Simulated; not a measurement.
# Zr3AlN4: what a guessed cell relaxes into, part 2 of 3

Aim: relax a trial structure of Zr3AlN4 and see where it ends.

DFT PBE, scalar-relativistic, plane waves, PAW. Earlier steps stand in the parts before.

### Step 3. Rough relaxation on the coarse mesh

input.yaml

```yaml
crystal:
  lattice:
    - [-2.37741076, 2.37741076, 4.75482153]
    - [2.37741076, -2.37741076, 4.75482153]
    - [2.37741076, 2.37741076, -4.75482153]
  atoms:
    - { symbol: Zr, position: [0.75, 0.25, 0.5] }
    - { symbol: Zr, position: [0.25, 0.75, 0.5] }
    - { symbol: Zr, position: [0.0, 0.0, 0.0] }
    - { symbol: Al, position: [0.5, 0.5, 0.0] }
    - { symbol: "N", position: [0.625, 0.125, 0.0] }
    - { symbol: "N", position: [0.125, 0.625, 0.0] }
    - { symbol: "N", position: [0.875, 0.875, 0.5] }
    - { symbol: "N", position: [0.375, 0.375, 0.5] }
basis:
  ecutwfc: 420
kpoints:
  mp_grid: { grid: [6, 6, 6] }
hamiltonian:
  xc: pbe
scf:
  occupations: { method: gaussian, width: 0.1 }
  lower_state_search: "off"
output:
  forces: true
  stress: true
  eigenvalues: true
relax:
  adjacent_minimum: "off"
  f_tol: 0.04
  max_steps: 70
  cell: { stress_tol: 0.4 }
```

On the command line:

```sh
> dft run input.yaml --threads 1 --pin off --max-ram 2560MiB --backend cpu --events-out ev --progress --plain --runs-dir out
```

Log:

```text
Warning: RAYON_NUM_THREADS=1 ignored (pool sized by the plan → 1); use --threads N
Engine: dft, x86_64-unknown-linux-gnu
Pseudopotentials: kind: paw
Pseudopotential: Zr, paw, valence charge 12, recommended cutoff 420 eV (normal), Zr.paw
Pseudopotential: Al, paw, valence charge 3, recommended cutoff 420 eV (normal), Al.paw
Pseudopotential: N, paw, valence charge 5, recommended cutoff 420 eV (normal), N.paw
Functional definition: PBE
  parameter kappa = 0.804
  parameter beta = 0.06672455060314922
  exchange = pbe_x(kappa = kappa, mu = beta*pi^2/3)
  correlation = pbe_c(beta = beta)
Crystal: 8 atoms, lattice volume = 107.499 Å³
Basis set: ecut = 420 eV, 2087 PW (Γ), exchange–correlation on 80×80×80 points (8 copies of the dense FFT grid, shifted against one another)
Bands: 38, of which v1, the nominal top of the filled ones, is band 30 counted from 1 (29 counted from 0)
Symmetry: 8 space group operations
Space group: I-42m (ITA 121), of the structure as read, at distance tolerance 4.8e-5 Å
k-points: 30 of 216 (time reversal used)
Non-local potential: Zr, projectors of the file, l = 0: 3, l = 1: 2, l = 2: 2, l = 3: 2
Non-local potential: Al, projectors of the file, l = 0: 2, l = 1: 2, l = 2: 1
Non-local potential: N, projectors of the file, l = 0: 2, l = 1: 2, l = 2: 1
PAW form: soft (Blöchl's): semilocal exchange-correlation on the pseudo side does not see the compensation charge
PAW one-centre angular grid: Zr, 590 points (default); XC on 64 Gauss nodes
PAW one-centre angular grid: Al, 110 points (default); XC on 64 Gauss nodes
PAW one-centre angular grid: N, 110 points (default); XC on 64 Gauss nodes
Initial density: superposition of atomic densities (neutral atoms: chi_scale 0, normalization atom), corrected by the library's trained network
Initial wavefunctions: pseudopotential atomic-orbital guess
Functional: x = pbe(κ = 0.804, μ = 0.2195149727645171), c = pbe(β = 0.06672455060314922)
SCF iter   1: F=—  HF=-14633.685511 eV  |F-HF|=—  |Δ(HF+E_count)|=         —  Δρ=5.89e-3  dr2=3.86e-2  ethr=1.77e-3  ⟨swp⟩=6.1  Hψ=4859  notcnv=0
preconditioner: auto → Kerker (q_TF=auto, 2.469 Å⁻¹)  [metal: Δε(μ)=0.032 eV  Ē_g=8.980 eV  σ=0.100 eV  W_gap=0.18  n_scr=30 (ndim 8)  ℏωp=21.2 eV  f_vac=0.000  D(μ)=2.98/eV (n_scr^D=14)]
SCF iter   2: F=—  HF=-14633.681802 eV  |F-HF|=—  |Δ(HF+E_count)|=   3.71e-3  Δρ=3.60e-3  dr2=1.43e-2  ethr=6.55e-5  ⟨swp⟩=1.0  Hψ=1380  notcnv=0
SCF iter   3: F=—  HF=-14633.681192 eV  |F-HF|=—  |Δ(HF+E_count)|=   6.10e-4  Δρ=1.13e-3  dr2=1.33e-3  ethr=2.43e-5  ⟨swp⟩=2.0  Hψ=1495  notcnv=0
SCF iter   4: F=—  HF=-14633.681068 eV  |F-HF|=—  |Δ(HF+E_count)|=   1.24e-4  Δρ=3.51e-4  dr2=1.70e-4  ethr=2.26e-6  ⟨swp⟩=2.0  Hψ=1574  notcnv=0
SCF iter   5: F=—  HF=-14633.681063 eV  |F-HF|=—  |Δ(HF+E_count)|=   5.03e-6  Δρ=9.85e-5  dr2=1.62e-5  ethr=2.88e-7  ⟨swp⟩=2.3  Hψ=1596  notcnv=0
SCF iter   6: F=—  HF=-14633.681058 eV  |F-HF|=—  |Δ(HF+E_count)|=   4.50e-6  Δρ=2.18e-5  dr2=7.91e-7  ethr=2.74e-8  ⟨swp⟩=2.4  Hψ=1782  notcnv=0  defer=1
SCF iter   7: F=-14633.681058 eV  HF=-14633.681058 eV  |F-HF|=2.15e-8  |Δ(HF+E_count)|=   2.02e-8  Δρ=6.48e-6  dr2=8.83e-8  ethr=1.69e-10  ⟨swp⟩=8.9  Hψ=4899  notcnv=0
SCF 1 converged in 7 iterations: F = -14633.681058 eV  dr2 = 8.83e-8
relax step   1: F+E_penalty+E_count = -14633.68105841 eV  Δ(F+E_penalty+E_count) = +0.000e0 eV  max|allowed force component| = 1.407e0 eV/Å  Δτ_max = 0.0000 Å  P = +16.109 GPa  Ω = 107.499 Å³  (7 SCF iters, dr2 threshold 1.00e-7 eV, accepted)
Crystal: 8 atoms, lattice volume = 116.758 Å³
Basis set: ecut = 420 eV, 2253 PW (Γ), exchange–correlation on 80×80×80 points (8 copies of the dense FFT grid, shifted against one another)
Initial density: handed on by an earlier stage of this run
Initial wavefunctions: those handed on with the density
iter 1 solved again at ethr=6.64e-4 eV; its pass at ethr=3.10e-3 eV (dr2=3.92e-1 eV) is discarded
SCF iter   1: F=—  HF=-14634.671255 eV  |F-HF|=—  |Δ(HF+E_count)|=         —  Δρ=1.43e-2  dr2=3.94e-1  ethr=6.64e-4  ⟨swp⟩=1.0  Hψ=6105  notcnv=0
preconditioner: auto → Kerker (q_TF=auto, 2.435 Å⁻¹)  [metal: Δε(μ)=0.036 eV  Ē_g=8.411 eV  σ=0.100 eV  W_gap=0.20  n_scr=30 (ndim 8)  ℏωp=20.3 eV  f_vac=0.000  D(μ)=4.04/eV (n_scr^D=30)]
SCF iter   2: F=—  HF=-14634.592876 eV  |F-HF|=—  |Δ(HF+E_count)|=   7.84e-2  Δρ=6.96e-3  dr2=1.30e-1  ethr=6.64e-4  ⟨swp⟩=2.0  Hψ=1747  notcnv=0
SCF iter   3: F=—  HF=-14634.561517 eV  |F-HF|=—  |Δ(HF+E_count)|=   3.14e-2  Δρ=3.03e-3  dr2=1.81e-2  ethr=2.21e-4  ⟨swp⟩=2.0  Hψ=1686  notcnv=0
SCF iter   4: F=—  HF=-14634.557354 eV  |F-HF|=—  |Δ(HF+E_count)|=   4.16e-3  Δρ=8.37e-4  dr2=8.61e-4  ethr=3.07e-5  ⟨swp⟩=2.1  Hψ=1624  notcnv=0
SCF iter   5: F=—  HF=-14634.557467 eV  |F-HF|=—  |Δ(HF+E_count)|=   1.13e-4  Δρ=1.76e-4  dr2=3.42e-5  ethr=1.46e-6  ⟨swp⟩=2.1  Hψ=1576  notcnv=0
SCF iter   6: F=—  HF=-14634.557496 eV  |F-HF|=—  |Δ(HF+E_count)|=   2.89e-5  Δρ=3.72e-5  dr2=2.34e-6  ethr=5.79e-8  ⟨swp⟩=2.0  Hψ=1547  notcnv=0
SCF iter   7: F=-14634.557497 eV  HF=-14634.557497 eV  |F-HF|=3.03e-8  |Δ(HF+E_count)|=   1.31e-6  Δρ=1.26e-5  dr2=2.67e-7  ethr=1.36e-9  ⟨swp⟩=6.0  Hψ=4398  notcnv=0
SCF 2 converged in 7 iterations: F = -14634.557497 eV  dr2 = 2.67e-7
relax step   2: F+E_penalty+E_count = -14634.55749740 eV  Δ(F+E_penalty+E_count) = -8.764e-1 eV  max|allowed force component| = 4.305e-1 eV/Å  Δτ_max = 0.0940 Å  P = -4.009 GPa  Ω = 116.758 Å³  energy of the carried Pulay correction = -2.059e-2 eV  (7 SCF iters, dr2 threshold 8.00e-7 eV, accepted)
Crystal: 8 atoms, lattice volume = 110.062 Å³
Basis set: ecut = 420 eV, 2107 PW (Γ), exchange–correlation on 80×80×80 points (8 copies of the dense FFT grid, shifted against one another)
iter 1 solved again at ethr=9.71e-4 eV; its pass at ethr=3.10e-3 eV (dr2=5.73e-1 eV) is discarded
SCF iter   1: F=—  HF=-14634.578711 eV  |F-HF|=—  |Δ(HF+E_count)|=         —  Δρ=1.90e-2  dr2=5.81e-1  ethr=9.71e-4  ⟨swp⟩=1.0  Hψ=6230  notcnv=0
preconditioner: auto → Kerker (q_TF=auto, 2.459 Å⁻¹)  [metal: Δε(μ)=0.068 eV  Ē_g=8.665 eV  σ=0.100 eV  W_gap=0.35  n_scr=30 (ndim 8)  ℏωp=20.9 eV  f_vac=0.000  D(μ)=4.04/eV (n_scr^D=30)]
SCF iter   2: F=—  HF=-14634.460913 eV  |F-HF|=—  |Δ(HF+E_count)|=   1.18e-1  Δρ=6.98e-3  dr2=6.82e-2  ethr=9.71e-4  ⟨swp⟩=2.0  Hψ=1749  notcnv=0
SCF iter   3: F=—  HF=-14634.447645 eV  |F-HF|=—  |Δ(HF+E_count)|=   1.33e-2  Δρ=3.33e-3  dr2=1.98e-2  ethr=1.16e-4  ⟨swp⟩=1.9  Hψ=1415  notcnv=0
SCF iter   4: F=—  HF=-14634.444060 eV  |F-HF|=—  |Δ(HF+E_count)|=   3.58e-3  Δρ=6.66e-4  dr2=5.80e-4  ethr=3.35e-5  ⟨swp⟩=2.0  Hψ=1503  notcnv=0
SCF iter   5: F=—  HF=-14634.443967 eV  |F-HF|=—  |Δ(HF+E_count)|=   9.30e-5  Δρ=1.49e-4  dr2=4.00e-5  ethr=9.83e-7  ⟨swp⟩=2.2  Hψ=1542  notcnv=0
SCF iter   6: F=—  HF=-14634.443963 eV  |F-HF|=—  |Δ(HF+E_count)|=   4.22e-6  Δρ=4.27e-5  dr2=2.02e-6  ethr=6.78e-8  ⟨swp⟩=2.0  Hψ=1623  notcnv=0
SCF iter   7: F=-14634.443963 eV  HF=-14634.443963 eV  |F-HF|=4.21e-8  |Δ(HF+E_count)|=   1.68e-8  Δρ=7.50e-6  dr2=1.21e-7  ethr=1.36e-9  ⟨swp⟩=8.2  Hψ=4598  notcnv=0
SCF 3 converged in 7 iterations: F = -14634.443963 eV  dr2 = 1.21e-7
relax step   3: F+E_penalty+E_count = -14634.44396300 eV  Δ(F+E_penalty+E_count) = +1.135e-1 eV  max|allowed force component| = 9.245e-1 eV/Å  Δτ_max = 0.1300 Å  P = +4.882 GPa  Ω = 110.062 Å³  energy of the carried Pulay correction = -5.874e-3 eV  (7 SCF iters, dr2 threshold 8.00e-7 eV, rejected (line search))
Crystal: 8 atoms, lattice volume = 113.838 Å³
Basis set: ecut = 420 eV, 2197 PW (Γ), exchange–correlation on 80×80×80 points (8 copies of the dense FFT grid, shifted against one another)
iter 1 solved again at ethr=4.08e-4 eV; its pass at ethr=3.10e-3 eV (dr2=2.41e-1 eV) is discarded
SCF iter   1: F=—  HF=-14634.749257 eV  |F-HF|=—  |Δ(HF+E_count)|=         —  Δρ=1.15e-2  dr2=2.37e-1  ethr=4.08e-4  ⟨swp⟩=1.0  Hψ=6074  notcnv=0
preconditioner: auto → Kerker (q_TF=auto, 2.445 Å⁻¹)  [metal: Δε(μ)=0.041 eV  Ē_g=8.356 eV  σ=0.100 eV  W_gap=0.22  n_scr=30 (ndim 8)  ℏωp=20.6 eV  f_vac=0.000  D(μ)=3.88/eV (n_scr^D=30)]
SCF iter   2: F=—  HF=-14634.702452 eV  |F-HF|=—  |Δ(HF+E_count)|=   4.68e-2  Δρ=4.96e-3  dr2=4.24e-2  ethr=4.01e-4  ⟨swp⟩=2.0  Hψ=1682  notcnv=0
SCF iter   3: F=—  HF=-14634.692996 eV  |F-HF|=—  |Δ(HF+E_count)|=   9.46e-3  Δρ=2.18e-3  dr2=1.05e-2  ethr=7.19e-5  ⟨swp⟩=2.0  Hψ=1370  notcnv=0
SCF iter   4: F=—  HF=-14634.690888 eV  |F-HF|=—  |Δ(HF+E_count)|=   2.11e-3  Δρ=5.05e-4  dr2=3.99e-4  ethr=1.77e-5  ⟨swp⟩=2.0  Hψ=1554  notcnv=0
SCF iter   5: F=—  HF=-14634.690793 eV  |F-HF|=—  |Δ(HF+E_count)|=   9.44e-5  Δρ=1.14e-4  dr2=1.85e-5  ethr=6.76e-7  ⟨swp⟩=2.2  Hψ=1594  notcnv=0
SCF iter   6: F=—  HF=-14634.690786 eV  |F-HF|=—  |Δ(HF+E_count)|=   7.42e-6  Δρ=2.59e-5  dr2=1.05e-6  ethr=3.14e-8  ⟨swp⟩=2.1  Hψ=1668  notcnv=0
SCF iter   7: F=—  HF=-14634.690786 eV  |F-HF|=—  |Δ(HF+E_count)|=   3.50e-7  Δρ=5.90e-6  dr2=9.40e-8  ethr=1.79e-9  ⟨swp⟩=2.0  Hψ=1547  notcnv=0
SCF iter   8: F=—  HF=-14634.690786 eV  |F-HF|=—  |Δ(HF+E_count)|=   5.63e-9  Δρ=2.27e-6  dr2=1.17e-8  ethr=1.59e-10  ⟨swp⟩=2.1  Hψ=1534  notcnv=0
SCF iter   9: F=-14634.690786 eV  HF=-14634.690786 eV  |F-HF|=1.40e-10  |Δ(HF+E_count)|=  4.58e-10  Δρ=5.49e-7  dr2=7.22e-10  ethr=8.68e-12  ⟨swp⟩=4.7  Hψ=3798  notcnv=0
SCF 4 converged in 9 iterations: F = -14634.690786 eV  dr2 = 7.22e-10
relax step   4: F+E_penalty+E_count = -14634.69078552 eV  Δ(F+E_penalty+E_count) = -1.333e-1 eV  max|allowed force component| = 1.211e-1 eV/Å  Δτ_max = 0.0435 Å  P = -0.612 GPa  Ω = 113.838 Å³  energy of the carried Pulay correction = -1.428e-2 eV  (9 SCF iters, accepted)
Crystal: 8 atoms, lattice volume = 113.209 Å³
iter 1 solved again at ethr=1.02e-5 eV; its pass at ethr=3.10e-3 eV (dr2=6.04e-3 eV) is discarded
SCF iter   1: F=—  HF=-14634.699045 eV  |F-HF|=—  |Δ(HF+E_count)|=         —  Δρ=1.85e-3  dr2=5.72e-3  ethr=1.02e-5  ⟨swp⟩=1.3  Hψ=4897  notcnv=0
preconditioner: auto → Kerker (q_TF=auto, 2.447 Å⁻¹)  [metal: Δε(μ)=0.032 eV  Ē_g=8.492 eV  σ=0.100 eV  W_gap=0.18  n_scr=30 (ndim 8)  ℏωp=20.6 eV  f_vac=0.000  D(μ)=3.97/eV (n_scr^D=30)]
SCF iter   2: F=—  HF=-14634.697907 eV  |F-HF|=—  |Δ(HF+E_count)|=   1.14e-3  Δρ=7.47e-4  dr2=8.94e-4  ethr=9.69e-6  ⟨swp⟩=2.0  Hψ=1442  notcnv=0
SCF iter   3: F=—  HF=-14634.697732 eV  |F-HF|=—  |Δ(HF+E_count)|=   1.75e-4  Δρ=3.41e-4  dr2=2.30e-4  ethr=1.51e-6  ⟨swp⟩=2.0  Hψ=1457  notcnv=0
SCF iter   4: F=—  HF=-14634.697681 eV  |F-HF|=—  |Δ(HF+E_count)|=   5.10e-5  Δρ=7.36e-5  dr2=8.28e-6  ethr=3.89e-7  ⟨swp⟩=2.0  Hψ=1555  notcnv=0
SCF iter   5: F=-14634.697679 eV  HF=-14634.697679 eV  |F-HF|=7.43e-8  |Δ(HF+E_count)|=   1.57e-6  Δρ=1.71e-5  dr2=3.35e-7  ethr=1.36e-9  ⟨swp⟩=4.0  Hψ=5023  notcnv=0
SCF 5 converged in 5 iterations: F = -14634.697679 eV  dr2 = 3.35e-7
relax step   5: F+E_penalty+E_count = -14634.69767930 eV  Δ(F+E_penalty+E_count) = -6.894e-3 eV  max|allowed force component| = 2.631e-2 eV/Å  Δτ_max = 0.0140 Å  P = +0.143 GPa  Ω = 113.209 Å³  energy of the carried Pulay correction = -1.290e-2 eV  (5 SCF iters, dr2 threshold 8.00e-7 eV, accepted)
Initial wavefunctions: pseudopotential atomic-orbital guess (no wavefunctions were taken with the density)
iter 1 solved again at ethr=9.97e-8 eV; its pass at ethr=3.10e-3 eV (dr2=5.88e-5 eV) is discarded
SCF iter   1: F=—  HF=-14634.714242 eV  |F-HF|=—  |Δ(HF+E_count)|=         —  Δρ=2.89e-4  dr2=1.73e-5  ethr=9.97e-8  ⟨swp⟩=3.0  Hψ=8021  notcnv=0
preconditioner: auto → Kerker (q_TF=auto, 2.447 Å⁻¹)  [metal: Δε(μ)=0.030 eV  Ē_g=8.475 eV  σ=0.100 eV  W_gap=0.17  n_scr=30 (ndim 8)  ℏωp=20.6 eV  f_vac=0.000  D(μ)=3.97/eV (n_scr^D=30)]
SCF iter   2: F=—  HF=-14634.714265 eV  |F-HF|=—  |Δ(HF+E_count)|=   2.34e-5  Δρ=1.43e-4  dr2=3.55e-6  ethr=2.94e-8  ⟨swp⟩=2.0  Hψ=1624  notcnv=0
SCF iter   3: F=—  HF=-14634.714275 eV  |F-HF|=—  |Δ(HF+E_count)|=   9.86e-6  Δρ=5.52e-5  dr2=4.74e-7  ethr=6.02e-9  ⟨swp⟩=2.0  Hψ=1492  notcnv=0
SCF iter   4: F=—  HF=-14634.714277 eV  |F-HF|=—  |Δ(HF+E_count)|=   1.87e-6  Δρ=2.68e-6  dr2=9.80e-9  ethr=8.03e-10  ⟨swp⟩=2.0  Hψ=1675  notcnv=0
SCF iter   5: F=-14634.714277 eV  HF=-14634.714277 eV  |F-HF|=3.27e-11  |Δ(HF+E_count)|=  3.38e-10  Δρ=6.15e-7  dr2=4.78e-10  ethr=8.68e-12  ⟨swp⟩=5.0  Hψ=3811  notcnv=0
SCF 6 converged in 5 iterations: F = -14634.714277 eV  dr2 = 4.78e-10
relax step   6: F+E_penalty+E_count = -14634.71427670 eV  Δ(F+E_penalty+E_count) = -1.660e-2 eV  max|allowed force component| = 2.681e-2 eV/Å  Δτ_max = 0.0000 Å  P = +0.341 GPa  Ω = 113.209 Å³  stress off target by 3.74e-1 GPa  SCF on the basis re-selected at this cell (its energy is not comparable with the rows above)  (5 SCF iters)
basis re-selected at this cell: Δ(F+E_penalty+E_count) = -1.660e-2 eV, ΔP = +0.198 GPa vs the last step (what re-selecting the basis moved, of the pressure what is left beyond the Pulay correction that the steps carried, after the strain that the cell walked since its last selection, with what the two solves' SCF thresholds leave and, on support functions, any second-order correction that the steps lacked; it is no measure of the basis error at this ecutwfc). This SCF's stress stands 3.74e-1 GPa from its target on what of the cell is left free (relax.cell.stress_tol is 4.00e-1 GPa) and its largest allowed force component is 2.68e-2 eV/Å (relax.f_tol is 4.00e-2 eV/Å): within both
SCF converged after 5 iterations
Free energy (F): -14634.714277 eV
Harris-Foulkes:  -14634.714277 eV  (|F-HF|=3.27e-11)
Internal energy: -14634.694449 eV  (E = F + TS)
E sigma→0 (E₀):  -14634.704363 eV
Entropy (-TS):   -0.019828 eV (-2.478 meV/atom)
Fermi energy:    12.552172 eV
--- Per-component energies (eV) ---
  E_band       = -283.650726
  E_kinetic    = 1552.628799
  E_local      = -2961.207225  (includes V_loc(G=0)·N_el)
  E_nonlocal   = 426.040820
  E_hartree    = 964.799278
  E_xc         = -769.148675
  E_vxc        = -912.576464  (∫ρ·V_xc dr)
  E_paw        = -9836.176697  (= ΣΔE_a)
  E_vpaw       = -318.135326  (= ΣTr[D̂ρ^β])
  E_aug_tail   = 0.000467  (compensation charges beyond the density's cutoff)
  E_ewald      = -4011.631217
  E_smearing   = -0.019828  (= −TS)
  E_closure    = 0.000000  (closes the sum)
  Σ components = -14634.714277   (vs F -14634.714277, Δ=0.00e0)
--- Forces (eV/Å), atoms counted from 1 ---
  atom   1  Zr    -0.00000000    -0.00000000     0.00000000
  atom   2  Zr    -0.00000000     0.00000000     0.00000000
  atom   3  Zr    -0.00000000     0.00000000    -0.00000000
  atom   4  Al    -0.00000000     0.00000000     0.00000000
  atom   5  N     -0.01665260     0.01665260    -0.02680842
  atom   6  N      0.01665260    -0.01665260    -0.02680842
  atom   7  N      0.01665260     0.01665260     0.02680842
  atom   8  N     -0.01665260    -0.01665260     0.02680842
  max |Σ_I F_I| component: 6.59e-17 eV/Å
--- Stress (GPa, compression-positive) ---
        0.374227       0.000000       0.000000
        0.000000       0.374227       0.000000
        0.000000       0.000000       0.274067
  P = ⅓ Tr σ = 0.3408 GPa (3.408 kbar)
--- Band table (eV; the first three rows and the last of 30) ---
  k-point 0: bands = ["-36.8691", "-36.8087", "-36.7414", "-15.2833", "-15.2319", "-15.2319", "-14.9664", "-14.9664", "-14.9415", "-14.7922", "-14.7922", "-14.7542", "-3.3290", "-1.8320", "-1.8135", "-1.8135", "5.6805", "6.4983", "7.4540", "7.7744", "7.8290", "7.8290", "7.8563", "8.2099", "8.2099", "8.4942", "9.6564", "9.6564", "11.6646", "12.0167", "12.0167", "12.3394", "14.0117", "14.4689", "14.4909", "14.8685", "15.3521", "15.9828"]
  k-point 1: bands = ["-36.8608", "-36.8147", "-36.7435", "-15.3063", "-15.1988", "-15.1669", "-15.0232", "-14.9934", "-14.8847", "-14.8638", "-14.7735", "-14.7651", "-3.1309", "-1.9602", "-1.8573", "-1.8219", "5.8174", "6.6385", "7.1394", "7.4167", "7.7283", "7.9177", "7.9758", "8.1231", "8.4443", "8.6192", "9.4000", "9.4221", "11.8212", "12.1717", "12.5142", "13.2313", "14.0369", "14.1534", "14.5192", "14.9740", "15.0113", "15.6629"]
  k-point 2: bands = ["-36.8429", "-36.8268", "-36.7491", "-15.3469", "-15.1870", "-15.1749", "-15.0664", "-14.9137", "-14.9127", "-14.8407", "-14.8047", "-14.7469", "-2.7236", "-2.1775", "-1.9674", "-1.8780", "5.9278", "6.6979", "6.8178", "7.0978", "7.9173", "8.0902", "8.2085", "8.2584", "8.3849", "8.5590", "8.7983", "8.9921", "12.3823", "13.2590", "13.5361", "13.7947", "14.1340", "14.2103", "14.4955", "14.7747", "15.3957", "15.6450"]
  k-point 29: bands = ["-36.8574", "-36.8088", "-36.7532", "-15.3017", "-15.3017", "-15.0919", "-14.9733", "-14.9330", "-14.8494", "-14.8494", "-14.8350", "-14.8350", "-2.6954", "-2.3833", "-1.8031", "-1.8031", "5.1920", "6.6022", "6.6558", "6.8931", "7.4169", "7.4169", "8.2989", "8.7738", "8.7738", "9.2008", "9.2008", "9.6876", "12.2699", "12.3403", "12.3403", "12.9311", "13.9318", "15.0335", "15.1286", "15.2215", "16.0074", "16.4045"]
--- Relaxed structure (5 steps of the walk, 4 accepted, 1 SCFs on fresh bases) ---
  F+E_penalty+E_count = -14634.71427670 eV   max|allowed force component| = 2.681e-2 eV/Å   (the final SCF, on the basis selected at the relaxed cell)
  cell:  # Å, volume = 113.2093 Å³
    - [-2.429410375812532, 2.429410375812532, 4.795350212587122]
    - [2.429410375812532, -2.429410375812532, 4.795350212587122]
    - [2.429410375812532, 2.429410375812532, -4.795350212587122]
  atoms:
    - { symbol: Zr, position: [0.75, 0.25, 0.5] }
    - { symbol: Zr, position: [0.25, 0.75, 0.5] }
    - { symbol: Zr, position: [3.8763677731422457e-19, 2.5082379689949427e-19, 1.3681298041473398e-19] }
    - { symbol: Al, position: [0.5, 0.5, -6.88789704396102e-19] }
    - { symbol: N, position: [0.6151205404281919, 0.1525690675902746, 0.0] }
    - { symbol: N, position: [0.1525690675902746, 0.6151205404281919, 0.0] }
    - { symbol: N, position: [0.8474309324097253, 0.8474309324097253, 0.4625514728379173] }
    - { symbol: N, position: [0.38487945957180814, 0.38487945957180814, 0.5374485271620827] }
```

Wall time 29 s (1 thread of AMD EPYC 9R45 (Zen 5), shared host); peak memory 0.46 GiB.

The steps of the relaxation:

```
step  energy from step 1 (eV/cell)  largest force component (eV/Å)  pressure (GPa)  volume (Å³)
   1                        0.0000                          1.4074           16.11       107.50
   2                       -0.8764                          0.4305           -4.01       116.76
   3                       -0.7629                          0.9245            4.88       110.06
   4                       -1.0097                          0.1211           -0.61       113.84
   5                       -1.0166                          0.0263            0.14       113.21
   6                       -1.0332                          0.0268            0.34       113.21
```

Step 1 is the start. Step 6 repeats the geometry before it on a plane-wave basis chosen anew for that cell, so its energy need not be comparable with the rows above. Step 3 was tried and not accepted.

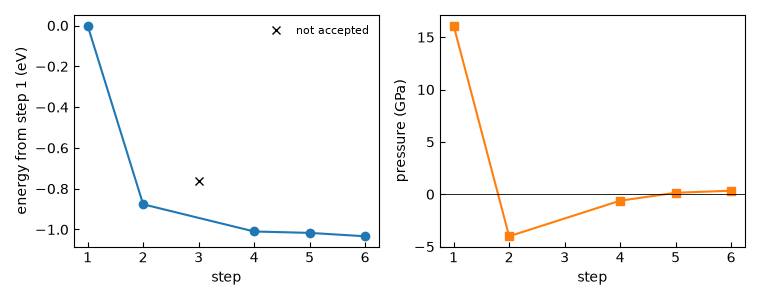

Energy and pressure along the relaxation.

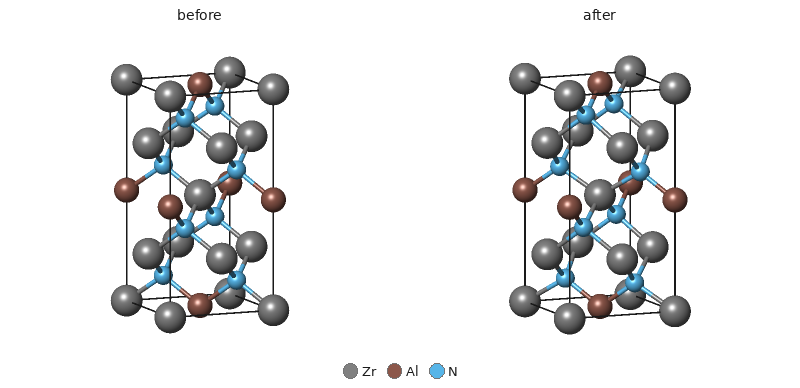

Before and after, at one scale.

Lengths and angles in the start's conventional setting:

|  | before | after | change |
| --- | --- | --- | --- |
| a (Å) | 4.755 | 4.859 | +2.2 % |
| b (Å) | 4.755 | 4.859 | +2.2 % |
| c (Å) | 9.510 | 9.591 | +0.9 % |
| volume (Å³/atom) | 13.44 | 14.15 | +5.3 % |
| shortest distance (Å) | 2.059 | 1.941 | -5.7 % |
| space group (0.01 Å) | I-42m | I-42m | same |

Forces and stress were held to the start's 8 operations: a distortion of lower symmetry was not tested.

[end of part 2 of 3]
